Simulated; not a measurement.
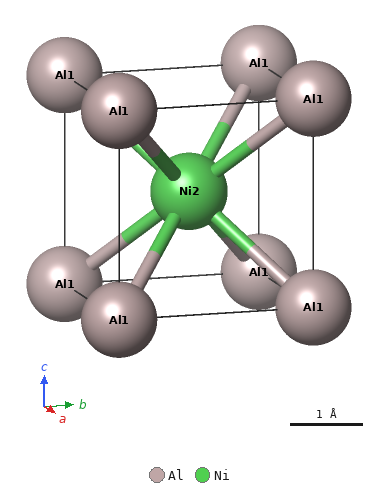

The structure as given in the input (ball-and-stick view of the reduced cell, seen slightly off an axis; atoms are numbered from 1 in the order of the input). An atom can appear more than once, as a periodic image. Near neighbours in the periodic cell (some may lie outside the picture): Al has 8 Ni at 2.47 to 2.58 Å; Ni has 8 Al at 2.47 to 2.58 Å.

Run report: AlNi, single-point calculation

AlNi (2 atoms in the cell), computed with DFT PBEsol, scalar-relativistic, plane waves, PAW, no spin polarisation.

The structure derives from an entry of the Crystallography Open Database. It belongs to a series of runs on one base structure; here: band edges of the strained film's bulk. Figures and captions count atoms from 1; the log counts them from 0 in places.

Input file:
```yaml
crystal:
  lattice:
    - [2.9764078219, 0.0, 0.0]
    - [0.0, 4.2092758387, -0.001989455]
    - [0.0, 2.1037252589, 1.9687201749]
  atoms:
    - { symbol: Al, position: [0.0, 0.0, 0.0] }
    - { symbol: Ni, position: [0.5, 0.5, 0.0] }
basis:
  ecutwfc: 420
kpoints:
  mp_grid: { grid: [12, 8, 18] }
hamiltonian:
  xc: pbesol
scf:
  occupations: { method: gaussian, width: 0.1 }
output:
  forces: true
  stress: true
  eigenvalues: true
```

Hardware: 4 threads of Arm Neoverse V2, 24 GiB of memory available, shared host.

Run as:
```bash
dft run input.yaml --threads 4 --pin off --max-ram 10240MiB --backend cpu --events-out ev --progress --plain --runs-dir out
```

Log:
```
Engine: dft, aarch64-unknown-linux-gnu
Pseudopotentials: kind: paw
Pseudopotential: Al, paw, valence charge 3, recommended cutoff 420 eV (normal), Al.paw
Pseudopotential: Ni, paw, valence charge 18, recommended cutoff 420 eV (normal), Ni.paw
Functional definition: PBEsol
  exchange = pbesol_x
  correlation = pbesol_c
Crystal: 2 atoms, lattice volume = 24.678 Å³
Basis set: ecut = 420 eV, 473 PW (Γ), exchange–correlation on 40×60×40 points (8 copies of the dense FFT grid, shifted against one another)
Bands: 15, of which v1, the nominal top of the filled ones, is band 11 counted from 1 (10 counted from 0)
Symmetry: 4 space group operations
Space group: P2/m (ITA 10), of the structure as read, at distance tolerance 2.9e-5 Å
k-points: 518 of 1728
Non-local potential: Al, projectors of the file, l = 0: 2, l = 1: 2, l = 2: 1
Non-local potential: Ni, projectors of the file, l = 0: 3, l = 1: 2, l = 2: 3, l = 3: 1
PAW form: soft (Blöchl's): semilocal exchange-correlation on the pseudo side does not see the compensation charge
PAW frozen core: Al, regenerated for the run's functional, and the local potential with it (the file was generated under x = pbe(κ = 0.804, μ = 0.2195149727645171), c = pbe(β = 0.06672455060314922))
PAW frozen core: Ni, regenerated for the run's functional, and the local potential with it (the file was generated under x = pbe(κ = 0.804, μ = 0.2195149727645171), c = pbe(β = 0.06672455060314922))
PAW one-centre angular grid: Al, 110 points (default); XC on 64 Gauss nodes
PAW one-centre angular grid: Ni, 590 points (default); XC on 64 Gauss nodes
Initial density: superposition of atomic densities (neutral atoms: chi_scale 0, normalization atom), corrected by the library's trained network
Initial wavefunctions: pseudopotential atomic-orbital guess
Functional: x = pbesol(κ = 0.804, μ = 0.12345679012345678), c = pbesol(β = 0.046)
SCF iter   1: F=—  HF=-6330.800958 eV  |F-HF|=—  |Δ(HF+E_count)|=         —  Δρ=1.71e-2  dr2=4.14e-2  ethr=1.77e-3  ⟨swp⟩=4.6  Hψ=35108  notcnv=0
preconditioner: auto → none  [metal: Δε(μ)=0.004 eV  Ē_g=9.345 eV  σ=0.100 eV  W_gap=0.02  n_scr=6 (ndim 8)  ℏωp=27.0 eV  f_vac=0.000  D(μ)=0.88/eV (n_scr^D=6)  sad-step TF]
SCF iter   2: F=—  HF=-6330.795854 eV  |F-HF|=—  |Δ(HF+E_count)|=   5.10e-3  Δρ=5.53e-3  dr2=4.85e-3  ethr=1.97e-4  ⟨swp⟩=2.0  Hψ=13327  notcnv=0  defer=70
SCF iter   3: F=—  HF=-6330.795333 eV  |F-HF|=—  |Δ(HF+E_count)|=   5.21e-4  Δρ=8.03e-4  dr2=1.09e-4  ethr=2.31e-5  ⟨swp⟩=1.0  Hψ=7649  notcnv=0  defer=70
SCF iter   4: F=—  HF=-6330.795316 eV  |F-HF|=—  |Δ(HF+E_count)|=   1.68e-5  Δρ=5.03e-5  dr2=2.00e-7  ethr=5.17e-7  ⟨swp⟩=1.4  Hψ=8326  notcnv=0  defer=70
SCF iter   5: F=—  HF=-6330.795296 eV  |F-HF|=—  |Δ(HF+E_count)|=   2.07e-5  Δρ=1.39e-5  dr2=2.85e-8  ethr=9.53e-10  ⟨swp⟩=2.0  Hψ=12571  notcnv=0  defer=70
SCF iter   6: F=-6330.795296 eV  HF=-6330.795296 eV  |F-HF|=3.64e-11  |Δ(HF+E_count)|=   3.12e-9  Δρ=1.02e-6  dr2=1.16e-10  ethr=1.36e-10  ⟨swp⟩=3.7  Hψ=26693  notcnv=0
SCF 1 converged in 6 iterations: F = -6330.795296 eV  dr2 = 1.16e-10
  greatest PAW one-centre occupation: 1.001 electrons in one spin orbital (limit 2), on the Ni atom at site 1 (counted from 0), in its partial waves of l = 1
```

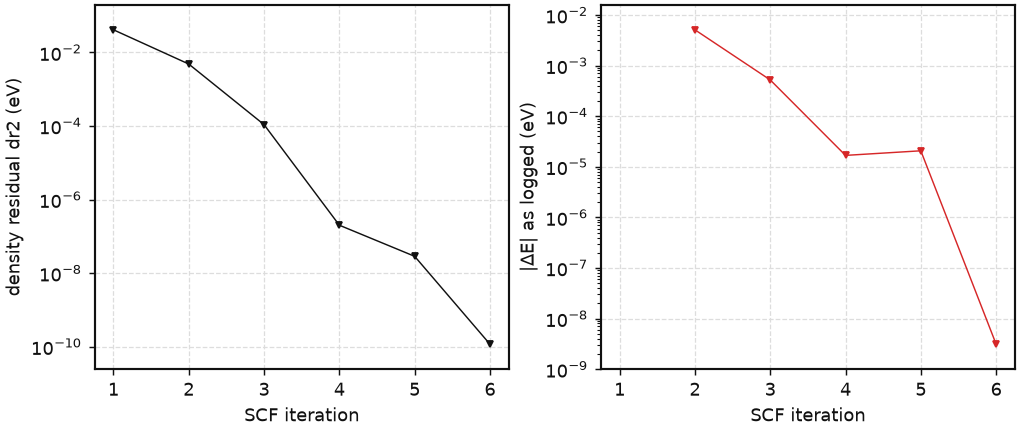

Convergence of the self-consistent field: density residual dr2 and size of the energy change against the SCF iteration. The residual falls at every step.

```
SCF converged after 6 iterations
Free energy (F): -6330.795296 eV
Harris-Foulkes:  -6330.795296 eV  (|F-HF|=3.64e-11)
Internal energy: -6330.791118 eV  (E = F + TS)
E sigma→0 (E₀):  -6330.793207 eV
Entropy (-TS):   -0.004177 eV (-2.089 meV/atom)
Fermi energy:    13.315932 eV
--- Per-component energies (eV) ---
  E_band       = -346.754734
  E_kinetic    = 310.296730
  E_local      = -4491.712517  (includes V_loc(G=0)·N_el)
  E_nonlocal   = 649.055252
  E_hartree    = 1929.576984
  E_xc         = -124.998665
  E_vxc        = -139.961267  (∫ρ·V_xc dr)
  E_paw        = -2053.123728  (= ΣΔE_a)
  E_vpaw       = -533.586870  (= ΣTr[D̂ρ^β])
  E_aug_tail   = 0.000498  (compensation charges beyond the density's cutoff)
  E_ewald      = -2550.102099
  E_core_change = 0.216428  (= ΣΔE_core)
  E_smearing   = -0.004177  (= −TS)
  E_closure    = 0.000000  (closes the sum)
  Σ components = -6330.795296   (vs F -6330.795296, Δ=0.00e0)
--- Forces (eV/Å), atoms counted from 1 ---
  atom   1  Al     0.00000000     0.00000000     0.00000000
  atom   2  Ni     0.00000000     0.00000000     0.00000000
  max |Σ_I F_I| component: 0.00e0 eV/Å
--- Stress (GPa, compression-positive) ---
       -8.188566       0.000000       0.000000
        0.000000     -13.792300       0.018262
        0.000000       0.018262       0.028968
  P = ⅓ Tr σ = -7.3173 GPa (-73.173 kbar)
--- Band table (eV; the first three rows and the last of 518) ---
  k-point 0: bands = ["-89.6096", "-50.1742", "-50.1643", "-50.1358", "2.3920", "10.1996", "10.2497", "11.7342", "11.8879", "11.8981", "17.9074", "18.8650", "19.3115", "21.1636", "21.5067"]
  k-point 1: bands = ["-89.6095", "-50.1748", "-50.1642", "-50.1365", "2.5138", "10.2216", "10.2443", "11.6989", "11.8490", "11.8800", "18.0756", "18.3508", "18.4253", "21.4346", "22.5915"]
  k-point 2: bands = ["-89.6092", "-50.1766", "-50.1639", "-50.1384", "2.8767", "10.2299", "10.2738", "11.6079", "11.7266", "11.8278", "17.0946", "17.3821", "18.5630", "21.8571", "24.5013"]
  k-point 517: bands = ["-89.6073", "-50.1865", "-50.1777", "-50.1421", "8.0955", "10.0326", "10.3685", "10.5309", "11.3711", "11.3844", "12.3249", "14.6226", "15.6029", "25.1186", "27.7105"]
```

Summary:

```json
{"quantity": "outcome", "value": "converged"}
{"quantity": "space group (tolerance 0.01 Å)", "value": "Cmmm (65)"}
{"quantity": "electrons treated", "value": "21"}
{"quantity": "free energy", "value": "−6330.7953 eV"}
{"quantity": "Fermi energy", "value": "13.316 eV"}
{"quantity": "gap on the k-point mesh", "value": "none (metallic)"}
{"quantity": "pressure", "value": "−7.32 GPa"}
{"quantity": "largest force (length of the vector)", "value": "under 0.001 eV/Å"}
{"quantity": "wall time", "value": "2.1 s (CPU time 7.4 s)"}
{"quantity": "peak memory", "value": "0.45 GiB"}
```

Notes:

The run has no spin polarisation, so a magnetic state may lie lower.
